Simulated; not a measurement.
# Functionals, potentials and the resistivity of NbAs (I4_1md)

Aim: compare λ and ρ(T) of NbAs (I4_1md) across functionals, potentials and cells. The first relaxation steps of the session are not shown, so no cell shown is the starting entry, unless a step says so.

Method: DFT PBE, scalar-relativistic, plane waves, PAW, in the first sound run; inputs show where later runs differ.

The experiments to compare with:

“Properties of Binary Transition-Metal Arsenides (TAs)” (2012, arxiv:1205.3947) reports for NbAs, by relaxation calorimetry (sintered polycrystalline pellet): Sommerfeld coefficient γ (electronic heat capacity coefficient, fit below 8 K) 0.28 mJ/(mol K²).

**1. The cell after earlier relaxation steps**

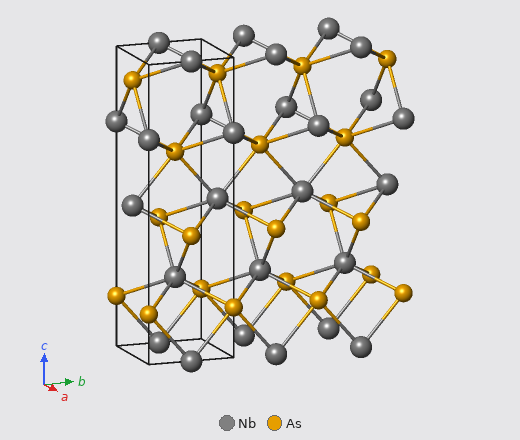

Start, viewed slightly off an axis; niobium grey, arsenic orange. 1×3×1 cells are drawn. This picture shows the conventional cell, with its axes. Some periodic images of atoms are drawn too.

**2. Tight relaxation**

Phonons are second derivatives about the minimum, so the remaining forces must be small: the thresholds are tightened. Earlier relaxation steps are not shown.

Input file input.yaml:

```yaml
crystal:
  lattice:
    - [-1.7366495467, 1.7366495467, 5.8760989107]
    - [1.7366495467, -1.7366495467, 5.8760989107]
    - [1.7366495467, 1.7366495467, -5.8760989107]
  atoms:
    - { symbol: Nb, position: [-0.0010989681, -0.0010989681, 0.0] }
    - { symbol: Nb, position: [0.7489010319, 0.2489010319, 0.5] }
    - { symbol: As, position: [0.4170989681, 0.4170989681, 0.0] }
    - { symbol: As, position: [0.1670989681, 0.6670989681, 0.5] }
kpoints:
  mp_grid: { grid: [12, 12, 12] }
hamiltonian:
  xc: pbe
scf:
  occupations: { method: methfessel_paxton, width: 0.2 }
output:
  forces: true
  stress: true
  eigenvalues: true
relax:
  adjacent_minimum: "off"
  f_tol: 0.001
  max_steps: 60
  cell: { stress_tol: 0.01 }
```

Launch:

```
$ dft run input.yaml --threads 8 --pin off --max-ram 16384MiB --backend cpu --events-out ev --progress --plain --runs-dir out
```

Numbers of over 12 decimals in the logs are rounded to 6 here.

Log:

```text
[the first part of the log is left out]
  E_vpaw       = 247.293224  (= ΣTr[D̂ρ^β])
  E_aug_tail   = 0.000028  (compensation charges beyond the density's cutoff)
  E_ewald      = -6162.503767
  E_smearing   = 0.001876  (= −TS)
  E_closure    = 0.000000  (closes the sum)
  Σ components = -18819.602715   (vs F -18819.602715, Δ=0.00e0)
--- Forces (eV/Å), atoms counted from 1 ---
  atom   1  Nb    -0.00000000     0.00000000    -0.00099086
  atom   2  Nb     0.00000000    -0.00000000    -0.00099086
  atom   3  As    -0.00000000    -0.00000000     0.00099086
  atom   4  As     0.00000000     0.00000000     0.00099086
  max |Σ_I F_I| component: 1.23e-8 eV/Å
--- Stress (GPa, compression-positive) ---
       -0.004881       0.000000      -0.000000
        0.000000      -0.004881       0.000000
       -0.000000      -0.000000      -0.009567
  P = ⅓ Tr σ = -0.0064 GPa (-0.064 kbar)
--- Band table (eV; the first three rows and the last of 163) ---
  k-point 0: bands = ["-39.1997", "-39.1738", "-19.5517", "-19.5517", "-19.5387", "-19.5343", "-19.5317", "-19.5304", "-19.5255", "-19.5255", "-19.5245", "-19.5223", "-15.3981", "-15.3027", "-15.3027", "-15.1619", "-15.1619", "-15.1070", "2.8272", "5.0156", "9.8706", "13.1844", "13.7721", "13.7721", "13.9508", "14.3066", "14.5880", "14.5880", "16.6290", "17.1829", "18.3347", "18.8541", "18.8541", "19.6660"]
  k-point 1: bands = ["-39.1978", "-39.1728", "-19.5522", "-19.5513", "-19.5381", "-19.5343", "-19.5328", "-19.5318", "-19.5253", "-19.5253", "-19.5233", "-19.5217", "-15.3915", "-15.3151", "-15.3122", "-15.1749", "-15.1707", "-15.1064", "2.9924", "5.0688", "9.9767", "12.8327", "13.6069", "13.7177", "13.7190", "14.1392", "14.6809", "14.8092", "16.3968", "16.8923", "18.2939", "18.5856", "19.0898", "19.4610"]
  k-point 2: bands = ["-39.1925", "-39.1703", "-19.5537", "-19.5501", "-19.5367", "-19.5366", "-19.5345", "-19.5334", "-19.5249", "-19.5248", "-19.5209", "-19.5199", "-15.3814", "-15.3481", "-15.3292", "-15.2071", "-15.1941", "-15.1078", "3.4456", "5.1875", "10.3271", "12.0956", "12.7651", "13.1256", "13.3326", "14.3667", "15.0497", "15.1553", "16.2651", "16.2714", "18.0581", "18.4541", "19.4702", "19.5370"]
  k-point 162: bands = ["-39.1868", "-39.1868", "-19.5533", "-19.5533", "-19.5360", "-19.5360", "-19.5310", "-19.5310", "-19.5240", "-19.5240", "-19.5238", "-19.5238", "-15.3102", "-15.3102", "-15.2545", "-15.2545", "-15.1542", "-15.1542", "3.7285", "3.7285", "12.0146", "12.0146", "13.3582", "13.3582", "13.5106", "13.5106", "15.3966", "15.3966", "16.8926", "16.8926", "17.8434", "17.8434", "19.0439", "19.0439"]
--- Relaxed structure (1 steps of the walk, 1 accepted, 1 SCFs on fresh bases) ---
  F+E_penalty+E_count = -18819.60271498 eV   max|allowed force component| = 9.909e-4 eV/Å   (the final SCF, on the basis selected at the relaxed cell)
  cell:  # Å, volume = 70.8881 Å³
    - [-1.7366495467, 1.7366495467, 5.8760989107]
    - [1.7366495467, -1.7366495467, 5.8760989107]
    - [1.7366495467, 1.7366495467, -5.8760989107]
  atoms:
    - { symbol: Nb, position: [-0.0010989681, -0.0010989681, 0.0] }
    - { symbol: Nb, position: [0.7489010319, 0.248901, 0.5] }
    - { symbol: As, position: [0.4170989681, 0.4170989681, 0.0] }
    - { symbol: As, position: [0.167099, 0.667099, 0.5] }
```

It took 8.2 s on 8 threads of Arm Neoverse V2, shared host; peak memory 0.65 GiB; 62 s of CPU time.

Little changed from the start: no atom moved by 0.005 Å and no cell edge by 0.1 %.

Numbers from this step:

* pressure: -0.006443 GPa
* volume per atom: 17.72 Å³
* metallic on mesh: yes
* gap on the k-mesh: 0 eV

The largest force is now 9.9e-4 eV/Å and the largest stress component 0.0096 GPa.

**3. Relaxing tightly for phonons (LDA, PAW)**

The cell is relaxed at this level, with tight thresholds.

This step: DFT LDA, scalar-relativistic, plane waves, PAW.

Changes to input.yaml since step 2:

```diff
@@ -13,3 +13,3 @@
 hamiltonian:
-  xc: pbe
+  xc: lda
 scf:
```

Total energies of two functionals don't compare.

Log:

```text
[the first part of the log is left out]
  E_aug_tail   = 0.000026  (compensation charges beyond the density's cutoff)
  E_ewald      = -6269.398769
  E_core_change = 5.001849  (= ΣΔE_core)
  E_smearing   = 0.001316  (= −TS)
  E_closure    = 0.000000  (closes the sum)
  Σ components = -18435.621380   (vs F -18435.621380, Δ=0.00e0)
--- Forces (eV/Å), atoms counted from 1 ---
  atom   1  Nb    -0.00000000    -0.00000000    -0.00001475
  atom   2  Nb     0.00000000    -0.00000000    -0.00001475
  atom   3  As     0.00000000     0.00000000     0.00001481
  atom   4  As    -0.00000000    -0.00000000     0.00001481
  max |Σ_I F_I| component: 1.20e-7 eV/Å
--- Stress (GPa, compression-positive) ---
       -0.009641       0.000000       0.000000
        0.000000      -0.009641      -0.000000
        0.000000      -0.000000      -0.002798
  P = ⅓ Tr σ = -0.0074 GPa (-0.074 kbar)
--- Band table (eV; the first three rows and the last of 163) ---
[...]
--- Relaxed structure (5 steps of the walk, 4 accepted, 1 SCFs on fresh bases) ---
[...]
cell:  # Å, volume = 67.3398 Å³
    - [-1.708838, 1.708838, 5.765147]
    - [1.708838, -1.708838, 5.765147]
    - [1.708838, 1.708838, -5.765147]
  atoms:
    - { symbol: Nb, position: [-0.00124743, -0.00124743, 0] }
    - { symbol: Nb, position: [0.748753, 0.248753, 0.500000] }
    - { symbol: As, position: [0.417247, 0.417247, 0] }
    - { symbol: As, position: [0.167247, 0.667247, 0.500000] }
```

It took 23 s on 8 threads; peak memory 0.66 GiB; 3 min of CPU time.

Step by step:

```tsv
step	energy less that of the first step (eV)	largest force component (eV/Å)	pressure (GPa)	volume (Å³)
1	0.0000	0.0093	-8.54	70.89
2	0.0634	0.0331	13.42	63.19
3	-0.0979	0.0068	-0.95	67.71
4	-0.0991	0.0096	0.09	67.29
5	-0.0992	0.0000	0.00	67.34
6	-0.0987	0.0000	-0.01	67.34
```

The log counts 1 steps on a newly chosen plane-wave basis, not all of them marked here; energy and pressure can jump at such steps. Relaxation step 2 was tried and not accepted.

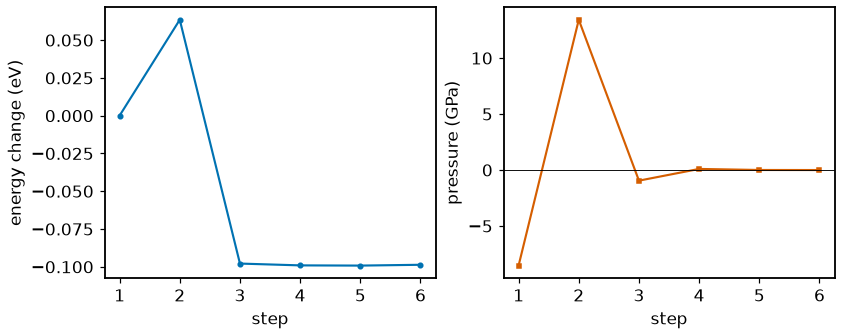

Energy and pressure along the relaxation.

```tsv
conventional cell, symmetrised	before	after	change
a (Å)	3.473	3.418	-1.6 %
b (Å)	3.473	3.418	-1.6 %
c (Å)	11.752	11.530	-1.9 %
volume (Å³/atom)	17.72	16.83	-5.0 %
```

Final coordinates:

```xyz
4
Lattice="-1.7088 1.7088 5.7651 1.7088 -1.7088 5.7651 1.7088 1.7088 -5.7651" Properties=species:S:1:pos:R:3 pbc="T T T"
Nb    0.0000    0.0000   -0.0144
Nb    0.0000    1.7088    2.8682
As    0.0000    0.0000    4.8110
As    1.7088    0.0000    1.9284
```

This step gave:

* gap by band count: 0.004926 eV
* pressure: -0.007360 GPa
* volume per atom: 16.83 Å³

The largest force is now 1.5e-5 eV/Å and the largest stress component 0.0096 GPa, small enough for phonons.

**4. Resistivity: LDA at its own relaxed cell**

The functional sets the lattice constant, the bands and the force constants.

Input file input.yaml:

```yaml
crystal:
  lattice:
    - [-1.7088378197, 1.7088378197, 5.7651466106]
    - [1.7088378197, -1.7088378197, 5.7651466106]
    - [1.7088378197, 1.7088378197, -5.7651466106]
  atoms:
    - { symbol: Nb, position: [-0.0012474349, -0.0012474349, 0.0] }
    - { symbol: Nb, position: [0.7487525651, 0.2487525651, 0.5] }
    - { symbol: As, position: [0.4172474349, 0.4172474349, 0.0] }
    - { symbol: As, position: [0.1672474349, 0.6672474349, 0.5] }
kpoints:
  mp_grid: { grid: [6, 6, 6] }
hamiltonian:
  xc: lda
scf:
  occupations: { method: methfessel_paxton, width: 0.2 }
output:
  eigenvalues: true
phonons:
  method: dfpt
  qmesh: [2, 2, 2]
  temperatures: { t_max: 1000, t_step: 50 }
  qpath:
    path:
      - [[0.0, 0.0, 0.0], [0.0, 0.0, 0.5], [0.25, 0.25, 0.25], [0.0, 0.5, 0.0], [0.0, 0.0, 0.0], [0.5, 0.5, -0.5], [0.27196448, 0.72803552, -0.27196448]]
      - [[-0.27196448, 0.27196448, 0.27196448], [0.0, 0.0, 0.0]]
      - [[0.0, 0.0, 0.5], [-0.04392897, 0.04392897, 0.5]]
      - [[0.5, 0.5, -0.04392897], [0.5, 0.5, -0.5]]
    npoints: 10
  electrical_resistivity:
    mesh: [12, 12, 12]
    temperatures: [20.0, 50.0, 80.0, 100.0, 150.0, 200.0, 273.0, 300.0, 400.0, 500.0, 600.0, 800.0]
  superconductivity: { mesh: [12, 12, 12], eliashberg_equations: false }
  electron_occupations: "off"
```

Log:

```text
[the first part of the log is left out]
  E_hartree    = 2115.128187
  E_xc         = -511.135657
  E_vxc        = -590.214687  (∫ρ·V_xc dr)
  E_paw        = -9439.327294  (= ΣΔE_a)
  E_vpaw       = 229.725443  (= ΣTr[D̂ρ^β])
  E_aug_tail   = 0.000026  (compensation charges beyond the density's cutoff)
  E_ewald      = -6269.398769
  E_core_change = 5.001849  (= ΣΔE_core)
  E_smearing   = 0.000143  (= −TS)
  E_closure    = -0.000000  (closes the sum)
  Σ components = -18435.589588   (vs F -18435.589588, Δ=0.00e0)
--- Band table (eV; the first three rows and the last of 30) ---
  k-point 0: bands = ["-38.2600", "-38.2257", "-18.9512", "-18.9512", "-18.9346", "-18.9305", "-18.9282", "-18.9264", "-18.9194", "-18.9183", "-18.9183", "-18.9153", "-14.5728", "-14.4340", "-14.4340", "-14.2747", "-14.2747", "-14.2097", "3.2067", "5.5665", "10.3417", "13.7212", "14.3828", "14.3828", "14.5058", "14.8825", "15.2376", "15.2376", "17.3569", "17.9608", "19.1984", "19.7376", "19.7376", "20.5557"]
  k-point 1: bands = ["-38.2506", "-38.2213", "-18.9537", "-18.9491", "-18.9340", "-18.9322", "-18.9315", "-18.9291", "-18.9183", "-18.9176", "-18.9141", "-18.9127", "-14.5470", "-14.4907", "-14.4710", "-14.3311", "-14.3142", "-14.2102", "3.8729", "5.7391", "10.8024", "12.6307", "13.3127", "13.7205", "13.9622", "15.0034", "15.6670", "15.7825", "16.9617", "16.9857", "18.8949", "19.3360", "20.4180", "20.4975"]
  k-point 2: bands = ["-38.2307", "-38.2142", "-18.9587", "-18.9515", "-18.9379", "-18.9353", "-18.9278", "-18.9268", "-18.9185", "-18.9181", "-18.9069", "-18.9062", "-14.6032", "-14.5948", "-14.4346", "-14.4229", "-14.3708", "-14.2338", "5.1119", "5.8132", "11.2608", "11.2741", "12.5575", "13.1393", "13.1871", "14.1612", "15.7222", "16.0582", "17.5166", "18.5006", "18.6760", "19.8557", "20.2612", "21.0447"]
  k-point 29: bands = ["-38.2429", "-38.2429", "-18.9532", "-18.9532", "-18.9317", "-18.9317", "-18.9273", "-18.9273", "-18.9183", "-18.9183", "-18.9162", "-18.9162", "-14.4444", "-14.4444", "-14.3942", "-14.3942", "-14.2641", "-14.2641", "4.1753", "4.1753", "12.5803", "12.5803", "13.9207", "13.9207", "14.0200", "14.0200", "16.1340", "16.1340", "17.6434", "17.6434", "18.6740", "18.6740", "19.9910", "19.9910"]
--- Phonons (Γ-DFPT): 6 representative perturbations + reference (Σ response iterations 26) ---
  ASR residual: 1.722e-5 → 0.000e0 eV/Å²; symmetrization residual: 2.779e-7 eV/Å²
  ASR residual per site (eV/Å²): 1.57e-5 1.57e-5 1.72e-5 1.72e-5
  Γ frequencies (cm⁻¹): 0.00 0.00 0.00 150.65 150.65 223.74 250.23 254.89 254.89 267.80 267.80 274.19
--- Phonons (arbitrary-q DFPT): 4 irreducible q on the 2×2×2 mesh ---
  q = [0.0000, 0.0000, 0.0000] (star 1, of the zone-centre solve; hermiticity 3.55e-8, symmetrization 1.32e-13): -0.00 0.00 0.00 150.65 150.65 223.74 250.23 254.89 254.89 267.80 267.80 274.19
  q = [0.0000, 0.0000, -0.5000] (star 2, 6 solved perturbations on 68 of 216 k-point pairs; hermiticity 4.53e-8, symmetrization 3.12e-13): 126.41 126.41 145.95 145.95 192.78 192.78 227.30 227.30 273.38 273.38 295.56 295.56
  q = [0.0000, -0.5000, 0.0000] (star 4, 12 solved perturbations on 68 of 216 k-point pairs; hermiticity 2.97e-8, symmetrization 3.29e-13): 125.47 153.43 164.42 185.86 205.49 218.34 224.77 242.74 248.72 267.29 277.93 292.50
  q = [-0.5000, -0.5000, -0.5000] (star 1, 6 solved perturbations on 46 of 216 k-point pairs; hermiticity 4.69e-8, symmetrization 6.08e-13): 76.56 76.56 131.64 131.64 142.53 142.53 261.32 261.32 261.63 261.63 278.09 278.09
  sum rule: each row above includes the acoustic sum rule's correction from the zone centre's row sums; it moved no ω² by more than (0.25 cm⁻¹)²
  mesh force constants: q→R imaginary residual 9.22e-18; ASR residual 1.722e-5 → 0.000e0 eV/Å²; symmetrization residual 1.066e-14 eV/Å²
  interpolated dispersion: 94 rows × 12 modes
  density of states and harmonic sums: on the 20×20×26 q-mesh, interpolated from the force constants of a 2×2×2 supercell (no non-analytic term)
  largest difference from the sums on the solved wave vectors: F 7.00e-2 eV, S 1.02e-4 and C_V 3.23e-5 eV/K
  zero-point energy: 0.155631 eV/cell   skipped modes (ω ≤ 0): 3   left out of the sums: 2.40e-5 of the cell's modes: C_V's classical limit lies that fraction below 3 k_B per atom; for a crystal, a wire or a layer, F and S can be off by more, and a phonons.interpolated_qmesh denser along its periods is the remedy for the sampling
Error: electrical resistivity: no band crosses the Fermi level on the mesh, and what is asked for on it is of metals alone: remove phonons.electrical_resistivity and phonons.superconductivity, or, if the crystal is a metal, choose a denser mesh (phonons.electrical_resistivity.mesh and phonons.superconductivity.mesh)
The harmonic force constants that this run solved are whole in <dir>
```

Wall time 2.5 min (8 threads); peak memory 1.2 GiB.

The run ended with an error.

The program's message: “electrical resistivity: no band crosses the Fermi level on the mesh, and what is asked for on it is of metals alone: remove phonons.electrical_resistivity and phonons.superconductivity, or, if the cry …”

No band crosses the Fermi level on this mesh, so there is nothing to scatter: at this level the crystal is a semimetal or has a gap.

**5. Relaxing tightly for phonons (PBEsol, PAW)**

The cell is relaxed at this level, with tight thresholds.

This step: DFT PBEsol, scalar-relativistic, plane waves, PAW.

Input file input.yaml:

```yaml
crystal:
  lattice:
    - [-1.7366495467, 1.7366495467, 5.8760989107]
    - [1.7366495467, -1.7366495467, 5.8760989107]
    - [1.7366495467, 1.7366495467, -5.8760989107]
  atoms:
    - { symbol: Nb, position: [-0.0010989681, -0.0010989681, 0.0] }
    - { symbol: Nb, position: [0.7489010319, 0.2489010319, 0.5] }
    - { symbol: As, position: [0.4170989681, 0.4170989681, 0.0] }
    - { symbol: As, position: [0.1670989681, 0.6670989681, 0.5] }
kpoints:
  mp_grid: { grid: [12, 12, 12] }
hamiltonian:
  xc: pbesol
scf:
  occupations: { method: methfessel_paxton, width: 0.2 }
output:
  forces: true
  stress: true
  eigenvalues: true
relax:
  adjacent_minimum: "off"
  f_tol: 0.001
  max_steps: 60
  cell: { stress_tol: 0.01 }
```

Log:

```text
[the first part of the log is left out]
  E_aug_tail   = 0.000024  (compensation charges beyond the density's cutoff)
  E_ewald      = -6231.721538
  E_core_change = 2.310275  (= ΣΔE_core)
  E_smearing   = 0.001429  (= −TS)
  E_closure    = 0.000000  (closes the sum)
  Σ components = -18619.967924   (vs F -18619.967924, Δ=0.00e0)
--- Forces (eV/Å), atoms counted from 1 ---
  atom   1  Nb    -0.00000000     0.00000000     0.00002976
  atom   2  Nb     0.00000000     0.00000000     0.00002976
  atom   3  As    -0.00000000     0.00000000    -0.00002977
  atom   4  As     0.00000000     0.00000000    -0.00002977
  max |Σ_I F_I| component: 2.12e-8 eV/Å
--- Stress (GPa, compression-positive) ---
       -0.000894       0.000000      -0.000000
        0.000000      -0.000894      -0.000000
       -0.000000      -0.000000      -0.000586
  P = ⅓ Tr σ = -0.0008 GPa (-0.008 kbar)
--- Band table (eV; the first three rows and the last of 163) ---
[...]
--- Relaxed structure (5 steps of the walk, 4 accepted, 1 SCFs on fresh bases) ---
[...]
cell:  # Å, volume = 68.5727 Å³
    - [-1.719657, 1.719657, 5.797056]
    - [1.719657, -1.719657, 5.797056]
    - [1.719657, 1.719657, -5.797056]
  atoms:
    - { symbol: Nb, position: [-0.00125768, -0.00125768, 0] }
    - { symbol: Nb, position: [0.748742, 0.248742, 0.5] }
    - { symbol: As, position: [0.417258, 0.417258, 0] }
    - { symbol: As, position: [0.167258, 0.667258, 0.5] }
```

Wall time 23 s (8 threads); peak memory 0.67 GiB.

Step by step:

```tsv
step	energy less that of the first step (eV)	largest force component (eV/Å)	pressure (GPa)	volume (Å³)
1	0.0000	0.0031	-5.46	70.89
2	0.0216	0.0134	7.69	65.86
3	-0.0405	0.0029	-0.37	68.73
4	-0.0407	0.0038	0.02	68.56
5	-0.0408	0.0000	0.00	68.57
6	-0.0404	0.0000	0.00	68.57
```

The log counts 1 steps on a newly chosen plane-wave basis, not all of them marked here; energy and pressure can jump at such steps. Relaxation step 2 was tried and not accepted.

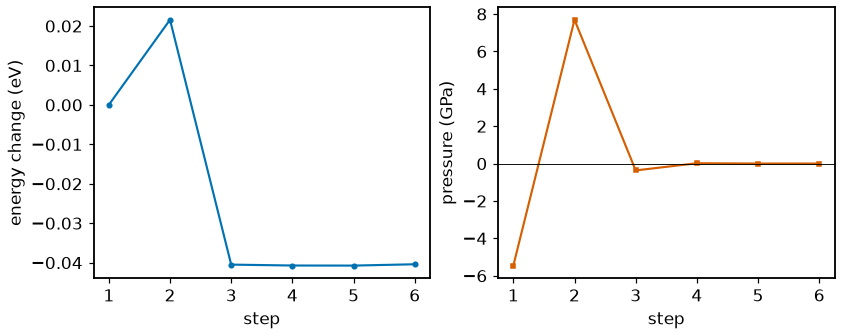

Energy and pressure along the relaxation.

```tsv
conventional cell, symmetrised	before	after	change
a (Å)	3.473	3.439	-1.0 %
b (Å)	3.473	3.439	-1.0 %
c (Å)	11.752	11.594	-1.3 %
volume (Å³/atom)	17.72	17.14	-3.3 %
```

The relaxed structure:

```xyz
4
Lattice="-1.7197 1.7197 5.7971 1.7197 -1.7197 5.7971 1.7197 1.7197 -5.7971" Properties=species:S:1:pos:R:3 pbc="T T T"
Nb    0.0000    0.0000   -0.0146
Nb    0.0000    1.7197    2.8839
As    0.0000    0.0000    4.8377
As    1.7197    0.0000    1.9392
```

Numbers from this step:

```
gap by band count : 0.001644 eV
pressure          : -7.92e-4 GPa
volume per atom   : 17.14 Å³
```

The largest force is now 3.0e-5 eV/Å and the largest stress component 8.9e-4 GPa, small enough for phonons.

(Part 1 of 5 ends here.)

[Logs are printed without paths, hosts, clocks, repeated set-up lines and the standing remarks that a program may print on its own settings, such as how far it seeks lower states.]

[Hosts, paths, dates, database ids (printed as entryN), source tags and the programs' standing remarks are cut or masked in the printed files.]
